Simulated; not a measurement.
# Sn: biaxial against axial strain

Aim: for Sn, strain the cell in the xy plane and along z independently.

Computed with an electronic-structure code (DFT PBE+D3(BJ), scalar-relativistic, plane waves, PAW, unless a step's input says otherwise).

1 further run of the same task is left out (for a known fault of the program).

## 1. Starting point

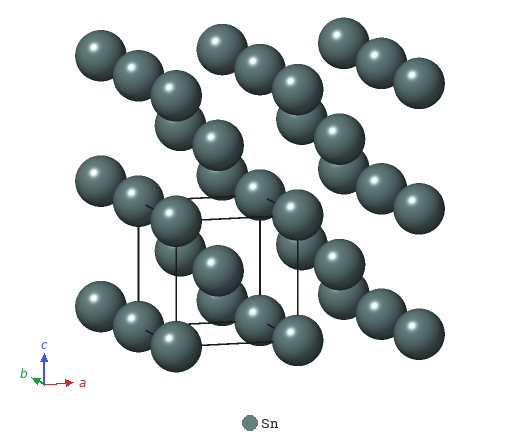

Start, viewed slightly off an axis; tin teal. 2×2×2 cells are drawn. Atoms on the faces are drawn again on the opposite ones. The cell drawn here is the conventional one.

As a file:

```cif
data_structure
_symmetry_space_group_name_H-M 'P 1'
_symmetry_Int_Tables_number 1
_cell_length_a 3.2816
_cell_length_b 3.2816
_cell_length_c 3.2816
_cell_angle_alpha 109.471
_cell_angle_beta 109.471
_cell_angle_gamma 109.471
_cell_volume 27.20
loop_
_atom_site_label
_atom_site_type_symbol
_atom_site_fract_x
_atom_site_fract_y
_atom_site_fract_z
_atom_site_occupancy
Sn1 Sn 0.00000 0.00000 0.00000 1
```

It goes back to an entry of the Materials Project, which need not be the stable form.

No relaxation comes first: the listed cell is the starting point.

## 2. Zero of energy

The reference gives a free energy of -6024.5262 eV, pressure -1.34 GPa, largest force 0.000 eV/Å and gap on the mesh none (metal). It was computed beforehand with the settings of the runs below.

## 3. The scan: biaxial against axial strain

The cell is strained by p along both x and y and by q along z, with fractional coordinates fixed.

## 4. At p = -0.080, q = -0.080

input.yaml reads:

```yaml
crystal:
  lattice:
    - [-1.7430796737, 1.7430796737, 1.7430796737]
    - [1.7430796737, -1.7430796737, 1.7430796737]
    - [1.7430796737, 1.7430796737, -1.7430796737]
  atoms:
    - { symbol: Sn, position: [0.0, 0.0, 0.0] }
basis:
  ecutwfc: 420
kpoints:
  mp_grid: { grid: [18, 18, 18] }
hamiltonian:
  xc: pbe
  dispersion: d3bj
scf:
  occupations: { method: gaussian, width: 0.15 }
output:
  forces: true
  stress: true
  eigenvalues: true
```

Run with:

```
dft run input.yaml --threads 1 --pin off --max-ram 1228MiB --backend cpu --events-out ev --progress --plain --runs-dir out
```

The log of the run:

```text
Warning: RAYON_NUM_THREADS=1 ignored (pool sized by the plan → 1); use --threads N
Engine: dft, x86_64-unknown-linux-gnu
Pseudopotentials: kind: paw
Pseudopotential: Sn, paw, valence charge 14, recommended cutoff 420 eV (normal), Sn.paw
Functional definition: PBE
  parameter kappa = 0.804
  parameter beta = 0.06672455060314922
  exchange = pbe_x(kappa = kappa, mu = beta*pi^2/3)
  correlation = pbe_c(beta = beta)
Crystal: 1 atoms, lattice volume = 21.184 Å³
Basis set: ecut = 420 eV, 381 PW (Γ), exchange–correlation on 48×48×48 points (8 copies of the dense FFT grid, shifted against one another)
Bands: 11, of which v1, the nominal top of the filled ones, is band 7 counted from 1 (6 counted from 0)
Symmetry: 48 space group operations
Space group: Im-3m (ITA 229), of the structure as read, at distance tolerance 2.8e-5 Å
k-points: 195 of 5832
Non-local potential: Sn, projectors of the file, l = 0: 2, l = 1: 2, l = 2: 2, l = 3: 2
PAW form: soft (Blöchl's): semilocal exchange-correlation on the pseudo side does not see the compensation charge
PAW one-centre angular grid: Sn, 590 points (default); XC on 64 Gauss nodes
Initial density: superposition of atomic densities (neutral atoms: chi_scale 0, normalization atom), corrected by the library's trained network
Initial wavefunctions: pseudopotential atomic-orbital guess
Functional: x = pbe(κ = 0.804, μ = 0.2195149727645171), c = pbe(β = 0.06672455060314922)
SCF iter   1: F=—  HF=-6024.265607 eV  |F-HF|=—  |Δ(HF+E_count)|=         —  Δρ=1.20e-3  dr2=1.03e-4  ethr=1.77e-3  ⟨swp⟩=5.0  Hψ=12064  notcnv=0
preconditioner: auto → none  [metal: Δε(μ)=0.033 eV  Ē_g=24.651 eV  σ=0.150 eV  W_gap=0.12  n_scr=0 (ndim 8)  ℏωp=30.2 eV  f_vac=0.000  D(μ)=0.62/eV (n_scr^D=0)]
SCF iter   2: F=—  HF=-6024.265033 eV  |F-HF|=—  |Δ(HF+E_count)|=   5.74e-4  Δρ=4.94e-4  dr2=1.79e-5  ethr=7.35e-7  ⟨swp⟩=2.1  Hψ=5028  notcnv=0
SCF iter   3: F=—  HF=-6024.265058 eV  |F-HF|=—  |Δ(HF+E_count)|=   2.53e-5  Δρ=1.89e-4  dr2=2.60e-6  ethr=1.28e-7  ⟨swp⟩=3.0  Hψ=3455  notcnv=0
iter 4 did not close the SCF: its close was put off for the readings that it lacked (scf_convergence_deferred on its scf_iter line)
SCF iter   4: F=-6024.265061 eV  HF=-6024.265061 eV  |F-HF|=8.37e-8  |Δ(HF+E_count)|=   3.38e-6  Δρ=1.98e-5  dr2=7.32e-8  ethr=1.86e-8  ⟨swp⟩=2.3  Hψ=2788  notcnv=0
iter 5 did not close the SCF: its close was put off for the readings that it lacked (scf_convergence_deferred on its scf_iter line)
SCF iter   5: F=-6024.265061 eV  HF=-6024.265061 eV  |F-HF|=1.24e-9  |Δ(HF+E_count)|=   3.68e-8  Δρ=3.29e-6  dr2=1.32e-9  ethr=5.23e-10  ⟨swp⟩=2.0  Hψ=3464  notcnv=0
SCF iter   6: F=-6024.265061 eV  HF=-6024.265061 eV  |F-HF|=4.00e-11  |Δ(HF+E_count)|=  6.53e-10  Δρ=5.23e-7  dr2=3.37e-11  ethr=9.40e-12  ⟨swp⟩=2.2  Hψ=7348  notcnv=0
SCF 1 converged in 6 iterations: F = -6024.265061 eV  dr2 = 3.37e-11
SCF converged after 6 iterations
Free energy (F): -6024.265061 eV
Harris-Foulkes:  -6024.265061 eV  (|F-HF|=4.00e-11)
Internal energy: -6024.258126 eV  (E = F + TS)
E sigma→0 (E₀):  -6024.261594 eV
Entropy (-TS):   -0.006935 eV (-6.935 meV/atom)
Fermi energy:    15.056935 eV
--- Per-component energies (eV) ---
  E_band       = -26.967272
  E_kinetic    = 190.316837
  E_local      = -644.602491  (includes V_loc(G=0)·N_el)
  E_nonlocal   = -32.192032
  E_hartree    = 456.310390
  E_xc         = -384.678983
  E_vxc        = -98.834870  (∫ρ·V_xc dr)
  E_paw        = -4135.787437  (= ΣΔE_a)
  E_vpaw       = -354.275730  (= ΣTr[D̂ρ^β])
  E_aug_tail   = -0.000000  (compensation charges beyond the density's cutoff)
  E_ewald      = -1473.128246
  E_disp       = -0.496162  (pairwise vdW)
  E_smearing   = -0.006935  (= −TS)
  E_closure    = -0.000000  (closes the sum)
  Σ components = -6024.265061   (vs F -6024.265061, Δ=0.00e0)
--- Forces (eV/Å), atoms counted from 1 ---
  atom   1  Sn    -0.00000000     0.00000000    -0.00000000
  max |Σ_I F_I| component: 7.56e-31 eV/Å
--- Stress (GPa, compression-positive) ---
       19.873437      -0.000000      -0.000000
       -0.000000      19.873437       0.000000
       -0.000000      -0.000000      19.873437
  P = ⅓ Tr σ = 19.8734 GPa (198.734 kbar)
--- Band table (eV; the first three rows and the last of 195) ---
  k-point 0: bands = ["-6.7933", "-6.7933", "-6.7933", "-6.5078", "-6.5078", "1.8878", "25.6450", "25.6450", "25.6450", "27.5552", "27.5552"]
  k-point 1: bands = ["-6.7965", "-6.7896", "-6.7800", "-6.5113", "-6.5080", "1.9703", "24.7409", "25.1880", "25.4405", "26.9799", "27.2233"]
  k-point 2: bands = ["-6.8058", "-6.7797", "-6.7413", "-6.5210", "-6.5087", "2.2188", "22.7149", "24.2179", "24.8467", "26.4195", "26.6081"]
  k-point 194: bands = ["-6.8732", "-6.8732", "-6.3753", "-6.3753", "-6.3753", "14.2368", "14.2368", "14.2368", "14.2636", "18.8244", "18.8244"]
```

It took 1.4 s on 1 thread of an x86-64 CPU, shared host; peak memory 0.45 GiB.

## 5. At p = -0.080, q = 0.000

Edit input.yaml of step 4 so:

```diff
@@ -2,5 +2,5 @@
   lattice:
-    - [-1.7430796737, 1.7430796737, 1.7430796737]
-    - [1.7430796737, -1.7430796737, 1.7430796737]
-    - [1.7430796737, 1.7430796737, -1.7430796737]
+    - [-1.7430796737, 1.7430796737, 1.8946518192]
+    - [1.7430796737, -1.7430796737, 1.8946518192]
+    - [1.7430796737, 1.7430796737, -1.8946518192]
   atoms:
```

Run with:

```
dft run input.yaml --threads 1 --pin off --max-ram 1228MiB --backend cpu --events-out ev --progress --plain --runs-dir out
```

The log of the run:

```text
Warning: RAYON_NUM_THREADS=1 ignored (pool sized by the plan → 1); use --threads N
[... 8 set-up lines as earlier in the session ...]
Crystal: 1 atoms, lattice volume = 23.026 Å³
Basis set: ecut = 420 eV, 447 PW (Γ), exchange–correlation on 48×48×48 points (8 copies of the dense FFT grid, shifted against one another)
Bands: 11, of which v1, the nominal top of the filled ones, is band 7 counted from 1 (6 counted from 0)
Symmetry: 16 space group operations
Space group: I4/mmm (ITA 139), of the structure as read, at distance tolerance 2.8e-5 Å
k-points: 480 of 5832
[... 6 set-up lines as earlier in the session ...]
SCF iter   1: F=—  HF=-6024.436996 eV  |F-HF|=—  |Δ(HF+E_count)|=         —  Δρ=7.62e-4  dr2=7.23e-5  ethr=1.77e-3  ⟨swp⟩=5.0  Hψ=30934  notcnv=0
preconditioner: auto → none  [metal: Δε(μ)=0.021 eV  Ē_g=24.117 eV  σ=0.150 eV  W_gap=0.08  n_scr=8 (ndim 8)  ℏωp=29.0 eV  f_vac=0.000  D(μ)=0.44/eV (n_scr^D=0)  sad-step TF]
SCF iter   2: F=—  HF=-6024.436651 eV  |F-HF|=—  |Δ(HF+E_count)|=   3.45e-4  Δρ=4.31e-4  dr2=1.79e-5  ethr=5.16e-7  ⟨swp⟩=2.2  Hψ=12211  notcnv=0
SCF iter   3: F=—  HF=-6024.436672 eV  |F-HF|=—  |Δ(HF+E_count)|=   2.04e-5  Δρ=2.08e-4  dr2=4.04e-6  ethr=1.28e-7  ⟨swp⟩=1.7  Hψ=5987  notcnv=0
iter 4 did not close the SCF: its close was put off for the readings that it lacked (scf_convergence_deferred on its scf_iter line)
SCF iter   4: F=-6024.436679 eV  HF=-6024.436679 eV  |F-HF|=7.09e-8  |Δ(HF+E_count)|=   7.77e-6  Δρ=1.77e-5  dr2=5.32e-8  ethr=2.88e-8  ⟨swp⟩=2.0  Hψ=6141  notcnv=0
iter 5 did not close the SCF: its close was put off for the readings that it lacked (scf_convergence_deferred on its scf_iter line)
SCF iter   5: F=-6024.436679 eV  HF=-6024.436679 eV  |F-HF|=3.08e-9  |Δ(HF+E_count)|=   3.30e-8  Δρ=3.71e-6  dr2=2.11e-9  ethr=3.80e-10  ⟨swp⟩=2.2  Hψ=8214  notcnv=0
SCF iter   6: F=-6024.436679 eV  HF=-6024.436679 eV  |F-HF|=1.38e-10  |Δ(HF+E_count)|=   1.46e-9  Δρ=7.89e-7  dr2=8.84e-11  ethr=1.50e-11  ⟨swp⟩=2.5  Hψ=17817  notcnv=0
SCF 1 converged in 6 iterations: F = -6024.436679 eV  dr2 = 8.84e-11
SCF converged after 6 iterations
Free energy (F): -6024.436679 eV
Harris-Foulkes:  -6024.436679 eV  (|F-HF|=1.38e-10)
Internal energy: -6024.431761 eV  (E = F + TS)
E sigma→0 (E₀):  -6024.434220 eV
Entropy (-TS):   -0.004918 eV (-4.918 meV/atom)
Fermi energy:    13.545487 eV
--- Per-component energies (eV) ---
  E_band       = -46.182740
  E_kinetic    = 188.667976
  E_local      = -705.516598  (includes V_loc(G=0)·N_el)
  E_nonlocal   = -32.398555
  E_hartree    = 477.335761
  E_xc         = -384.064028
  E_vxc        = -97.959969  (∫ρ·V_xc dr)
  E_paw        = -4135.362755  (= ΣΔE_a)
  E_vpaw       = -353.646716  (= ΣTr[D̂ρ^β])
  E_aug_tail   = -0.000000  (compensation charges beyond the density's cutoff)
  E_ewald      = -1432.638171
  E_disp       = -0.455391  (pairwise vdW)
  E_smearing   = -0.004918  (= −TS)
  E_closure    = 0.000000  (closes the sum)
  Σ components = -6024.436679   (vs F -6024.436679, Δ=0.00e0)
--- Forces (eV/Å), atoms counted from 1 ---
  atom   1  Sn     0.00000000     0.00000000    -0.00000000
  max |Σ_I F_I| component: 3.94e-31 eV/Å
--- Stress (GPa, compression-positive) ---
       10.449611       0.000000       0.000000
        0.000000      10.449611       0.000000
        0.000000      -0.000000      10.474821
  P = ⅓ Tr σ = 10.4580 GPa (104.580 kbar)
--- Band table (eV; the first three rows and the last of 480) ---
  k-point 0: bands = ["-8.1846", "-8.1846", "-8.1456", "-7.9873", "-7.9307", "1.1269", "22.8084", "23.2149", "23.2149", "25.2248", "26.6355"]
  k-point 1: bands = ["-8.1876", "-8.1735", "-8.1437", "-7.9861", "-7.9331", "1.2086", "22.3722", "22.7159", "22.9008", "24.7922", "25.5390"]
  k-point 2: bands = ["-8.1961", "-8.1416", "-8.1391", "-7.9826", "-7.9392", "1.4543", "21.2489", "21.4412", "22.1720", "24.0675", "24.3132"]
  k-point 479: bands = ["-8.2444", "-8.2172", "-7.8685", "-7.8377", "-7.8377", "11.7213", "11.8308", "13.4818", "13.4818", "17.2349", "17.7949"]
```

Run time: 3.2 s. Hardware: 1 thread of an x86-64 CPU, shared host; peak memory 0.51 GiB.

## 6. Changed: lower_state_search standard

Edit input.yaml of step 5 so:

```diff
@@ -16,5 +16,6 @@
   occupations: { method: gaussian, width: 0.15 }
+  lower_state_search: standard
 output:
   forces: true
+  eigenvalues: true
   stress: true
-  eigenvalues: true
```

Run with:

```
dft run input.yaml --threads 1 --pin off --max-ram 1228MiB --backend cpu --events-out ev --progress --plain --runs-dir out
```

The log of the run:

```text
Warning: RAYON_NUM_THREADS=1 ignored (pool sized by the plan → 1); use --threads N
[... 8 set-up lines as earlier in the session ...]
Crystal: 1 atoms, lattice volume = 23.026 Å³
Basis set: ecut = 420 eV, 447 PW (Γ), exchange–correlation on 48×48×48 points (8 copies of the dense FFT grid, shifted against one another)
Bands: 11, of which v1, the nominal top of the filled ones, is band 7 counted from 1 (6 counted from 0)
[... 2 set-up lines as earlier in the session ...]
k-points: 480 of 5832
[... 6 set-up lines as earlier in the session ...]
SCF iter   1: F=—  HF=-6024.436996 eV  |F-HF|=—  |Δ(HF+E_count)|=         —  Δρ=7.62e-4  dr2=7.23e-5  ethr=1.77e-3  ⟨swp⟩=5.0  Hψ=30934  notcnv=0
preconditioner: auto → none  [metal: Δε(μ)=0.021 eV  Ē_g=24.117 eV  σ=0.150 eV  W_gap=0.08  n_scr=8 (ndim 8)  ℏωp=29.0 eV  f_vac=0.000  D(μ)=0.44/eV (n_scr^D=0)  sad-step TF]
SCF iter   2: F=—  HF=-6024.436651 eV  |F-HF|=—  |Δ(HF+E_count)|=   3.45e-4  Δρ=4.31e-4  dr2=1.79e-5  ethr=5.16e-7  ⟨swp⟩=2.2  Hψ=12211  notcnv=0
SCF iter   3: F=—  HF=-6024.436672 eV  |F-HF|=—  |Δ(HF+E_count)|=   2.04e-5  Δρ=2.08e-4  dr2=4.04e-6  ethr=1.28e-7  ⟨swp⟩=1.7  Hψ=5987  notcnv=0
iter 4 did not close the SCF: its close was put off for the readings that it lacked (scf_convergence_deferred on its scf_iter line)
SCF iter   4: F=-6024.436679 eV  HF=-6024.436679 eV  |F-HF|=7.09e-8  |Δ(HF+E_count)|=   7.77e-6  Δρ=1.77e-5  dr2=5.32e-8  ethr=2.88e-8  ⟨swp⟩=2.0  Hψ=6141  notcnv=0
iter 5 did not close the SCF: its close was put off for the readings that it lacked (scf_convergence_deferred on its scf_iter line)
SCF iter   5: F=-6024.436679 eV  HF=-6024.436679 eV  |F-HF|=3.08e-9  |Δ(HF+E_count)|=   3.30e-8  Δρ=3.71e-6  dr2=2.11e-9  ethr=3.80e-10  ⟨swp⟩=2.2  Hψ=8214  notcnv=0
SCF iter   6: F=-6024.436679 eV  HF=-6024.436679 eV  |F-HF|=1.38e-10  |Δ(HF+E_count)|=   1.46e-9  Δρ=7.89e-7  dr2=8.84e-11  ethr=1.50e-11  ⟨swp⟩=2.5  Hψ=17817  notcnv=0
SCF 1 converged in 6 iterations: F = -6024.436679 eV  dr2 = 8.84e-11
SCF converged after 6 iterations
Free energy (F): -6024.436679 eV
Harris-Foulkes:  -6024.436679 eV  (|F-HF|=1.38e-10)
Internal energy: -6024.431761 eV  (E = F + TS)
E sigma→0 (E₀):  -6024.434220 eV
Entropy (-TS):   -0.004918 eV (-4.918 meV/atom)
Fermi energy:    13.545487 eV
--- Per-component energies (eV) ---
  E_band       = -46.182740
  E_kinetic    = 188.667976
  E_local      = -705.516598  (includes V_loc(G=0)·N_el)
  E_nonlocal   = -32.398555
  E_hartree    = 477.335761
  E_xc         = -384.064028
  E_vxc        = -97.959969  (∫ρ·V_xc dr)
  E_paw        = -4135.362755  (= ΣΔE_a)
  E_vpaw       = -353.646716  (= ΣTr[D̂ρ^β])
  E_aug_tail   = -0.000000  (compensation charges beyond the density's cutoff)
  E_ewald      = -1432.638171
  E_disp       = -0.455391  (pairwise vdW)
  E_smearing   = -0.004918  (= −TS)
  E_closure    = 0.000000  (closes the sum)
  Σ components = -6024.436679   (vs F -6024.436679, Δ=0.00e0)
--- Forces (eV/Å), atoms counted from 1 ---
  atom   1  Sn     0.00000000     0.00000000    -0.00000000
  max |Σ_I F_I| component: 3.94e-31 eV/Å
--- Stress (GPa, compression-positive) ---
       10.449611       0.000000       0.000000
        0.000000      10.449611       0.000000
        0.000000      -0.000000      10.474821
  P = ⅓ Tr σ = 10.4580 GPa (104.580 kbar)
--- Band table (eV; the first three rows and the last of 480) ---
  k-point 0: bands = ["-8.1846", "-8.1846", "-8.1456", "-7.9873", "-7.9307", "1.1269", "22.8084", "23.2149", "23.2149", "25.2248", "26.6355"]
  k-point 1: bands = ["-8.1876", "-8.1735", "-8.1437", "-7.9861", "-7.9331", "1.2086", "22.3722", "22.7159", "22.9008", "24.7922", "25.5390"]
  k-point 2: bands = ["-8.1961", "-8.1416", "-8.1391", "-7.9826", "-7.9392", "1.4543", "21.2489", "21.4412", "22.1720", "24.0675", "24.3132"]
  k-point 479: bands = ["-8.2444", "-8.2172", "-7.8685", "-7.8377", "-7.8377", "11.7213", "11.8308", "13.4818", "13.4818", "17.2349", "17.7949"]
```

Run time: 3.2 s. Hardware: 1 thread of an x86-64 CPU, shared host; peak memory 0.51 GiB.

| run | ending | energy change | pressure (GPa) | gap (eV) | force (eV/Å) | cycles | time |
| --- | --- | --- | --- | --- | --- | --- | --- |
| step 5 | converged | 0 | 10.5 | 0.00 | 0.00 | 6 | 3.2 s |
| variant | converged | 0.0 meV/atom | 10.5 | 0.00 | 0.00 | 6 | 3.2 s |

The changed input (search for lower states) leaves the energy the same to the digits printed.

## 7. Point p = -0.080, q = 0.080

Edit input.yaml of step 5 so:

```diff
@@ -2,5 +2,5 @@
   lattice:
-    - [-1.7430796737, 1.7430796737, 1.8946518192]
-    - [1.7430796737, -1.7430796737, 1.8946518192]
-    - [1.7430796737, 1.7430796737, -1.8946518192]
+    - [-1.7430796737, 1.7430796737, 2.0462239647]
+    - [1.7430796737, -1.7430796737, 2.0462239647]
+    - [1.7430796737, 1.7430796737, -2.0462239647]
   atoms:
```

Run with:

```
dft run input.yaml --threads 1 --pin off --max-ram 1228MiB --backend cpu --events-out ev --progress --plain --runs-dir out
```

The log of the run:

```text
Warning: RAYON_NUM_THREADS=1 ignored (pool sized by the plan → 1); use --threads N
[... 8 set-up lines as earlier in the session ...]
Crystal: 1 atoms, lattice volume = 24.868 Å³
Basis set: ecut = 420 eV, 471 PW (Γ), exchange–correlation on 48×48×48 points (8 copies of the dense FFT grid, shifted against one another)
Bands: 11, of which v1, the nominal top of the filled ones, is band 7 counted from 1 (6 counted from 0)
[... 1 set-up line as earlier in the session ...]
Space group: I4/mmm (ITA 139), of the structure as read, at distance tolerance 2.9e-5 Å
k-points: 480 of 5832
[... 6 set-up lines as earlier in the session ...]
SCF iter   1: F=—  HF=-6024.513565 eV  |F-HF|=—  |Δ(HF+E_count)|=         —  Δρ=8.71e-4  dr2=1.79e-4  ethr=1.77e-3  ⟨swp⟩=5.0  Hψ=31062  notcnv=0
preconditioner: auto → none  [metal: Δε(μ)=0.036 eV  Ē_g=23.628 eV  σ=0.150 eV  W_gap=0.13  n_scr=8 (ndim 8)  ℏωp=27.9 eV  f_vac=0.000  D(μ)=0.61/eV (n_scr^D=0)  sad-step TF]
SCF iter   2: F=—  HF=-6024.513162 eV  |F-HF|=—  |Δ(HF+E_count)|=   4.03e-4  Δρ=6.16e-4  dr2=7.69e-5  ethr=1.28e-6  ⟨swp⟩=2.0  Hψ=11898  notcnv=0
SCF iter   3: F=—  HF=-6024.513160 eV  |F-HF|=—  |Δ(HF+E_count)|=   1.19e-6  Δρ=1.93e-4  dr2=7.66e-6  ethr=5.49e-7  ⟨swp⟩=2.0  Hψ=8001  notcnv=0
SCF iter   4: F=—  HF=-6024.513163 eV  |F-HF|=—  |Δ(HF+E_count)|=   2.44e-6  Δρ=3.30e-5  dr2=2.16e-7  ethr=5.47e-8  ⟨swp⟩=2.0  Hψ=6081  notcnv=0
iter 5 did not close the SCF: its close was put off for the readings that it lacked (scf_convergence_deferred on its scf_iter line)
SCF iter   5: F=-6024.513163 eV  HF=-6024.513163 eV  |F-HF|=4.53e-10  |Δ(HF+E_count)|=   8.73e-8  Δρ=2.15e-6  dr2=5.72e-10  ethr=1.54e-9  ⟨swp⟩=2.0  Hψ=8532  notcnv=0
SCF iter   6: F=-6024.513163 eV  HF=-6024.513163 eV  |F-HF|=8.91e-11  |Δ(HF+E_count)|=  2.00e-11  Δρ=5.54e-7  dr2=5.80e-11  ethr=4.08e-12  ⟨swp⟩=2.1  Hψ=17219  notcnv=0
SCF 1 converged in 6 iterations: F = -6024.513163 eV  dr2 = 5.80e-11
SCF converged after 6 iterations
Free energy (F): -6024.513163 eV
Harris-Foulkes:  -6024.513163 eV  (|F-HF|=8.91e-11)
Internal energy: -6024.506333 eV  (E = F + TS)
E sigma→0 (E₀):  -6024.509748 eV
Entropy (-TS):   -0.006829 eV (-6.829 meV/atom)
Fermi energy:    12.300942 eV
--- Per-component energies (eV) ---
  E_band       = -62.789710
  E_kinetic    = 187.332383
  E_local      = -760.887884  (includes V_loc(G=0)·N_el)
  E_nonlocal   = -32.561217
  E_hartree    = 496.826852
  E_xc         = -383.540650
  E_vxc        = -97.213077  (∫ρ·V_xc dr)
  E_paw        = -4135.008966  (= ΣΔE_a)
  E_vpaw       = -353.113283  (= ΣTr[D̂ρ^β])
  E_aug_tail   = -0.000000  (compensation charges beyond the density's cutoff)
  E_ewald      = -1396.245699
  E_disp       = -0.421151  (pairwise vdW)
  E_smearing   = -0.006829  (= −TS)
  E_closure    = 0.000000  (closes the sum)
  Σ components = -6024.513163   (vs F -6024.513163, Δ=0.00e0)
--- Forces (eV/Å), atoms counted from 1 ---
  atom   1  Sn    -0.00000000     0.00000000     0.00000000
  max |Σ_I F_I| component: 9.86e-32 eV/Å
--- Stress (GPa, compression-positive) ---
        4.457829       0.000000       0.000000
        0.000000       4.457829       0.000000
        0.000000       0.000000       3.638059
  P = ⅓ Tr σ = 4.1846 GPa (41.846 kbar)
--- Band table (eV; the first three rows and the last of 480) ---
  k-point 0: bands = ["-9.3834", "-9.3834", "-9.3278", "-9.2585", "-9.1859", "0.4734", "20.6339", "21.0228", "21.0228", "23.4038", "24.8079"]
  k-point 1: bands = ["-9.3861", "-9.3747", "-9.3272", "-9.2563", "-9.1871", "0.5542", "20.2078", "20.6365", "20.6790", "22.8616", "24.6903"]
  k-point 2: bands = ["-9.3938", "-9.3493", "-9.3262", "-9.2499", "-9.1901", "0.7968", "19.3005", "19.5498", "19.9107", "22.0497", "23.0016"]
  k-point 479: bands = ["-9.4371", "-9.3994", "-9.1470", "-9.1065", "-9.1065", "9.4921", "9.7809", "12.8416", "12.8416", "16.2746", "16.9337"]
```

Wall time 3.3 s (1 thread of an x86-64 CPU, shared host); peak memory 0.53 GiB.

[end of part 1 of 2]
